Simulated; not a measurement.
# The refractive index n and extinction coefficient k of NaI

NaI (space group Fm3̄m, No. 225); a = 6.401 Å. The program computed the response with PBEsol, for independent particles, on a mesh of 10 × 10 × 10 k-points with the bands interpolated in between, with Gaussian lines of 0.17 eV full width. The curves follow from the dielectric function.

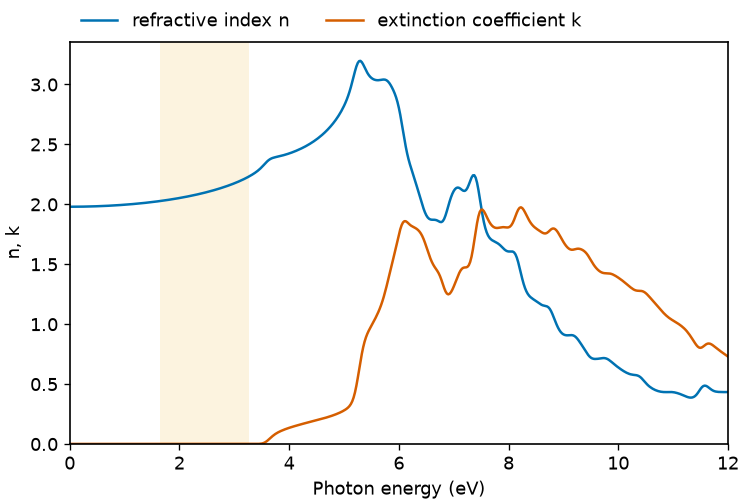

Far below the gap n is 1.98, and at 3 eV it has grown to 2.17. The smallest vertical gap is 3.60 eV. n is largest at 5.3 eV, with 3.20. Visible light is shaded. All of it lies below the calculated gap, so a perfect crystal would be colourless at this level.

Excitons, which would raise the index near the gap, are left out. Local fields are left out too. Since PBEsol tends to underestimate gaps, a measured index is probably lower. Spin–orbit coupling, sizeable for I, isn't included.

Cost of the run (SCF, optical response and bands, PBEsol, NaI, 2 atoms, k-mesh 6×6×6, cutoff 420 eV, dense mesh 10×10×10): 9.7 s of wall time on 4 threads of AMD EPYC 7R43 (Zen 3), shared host.
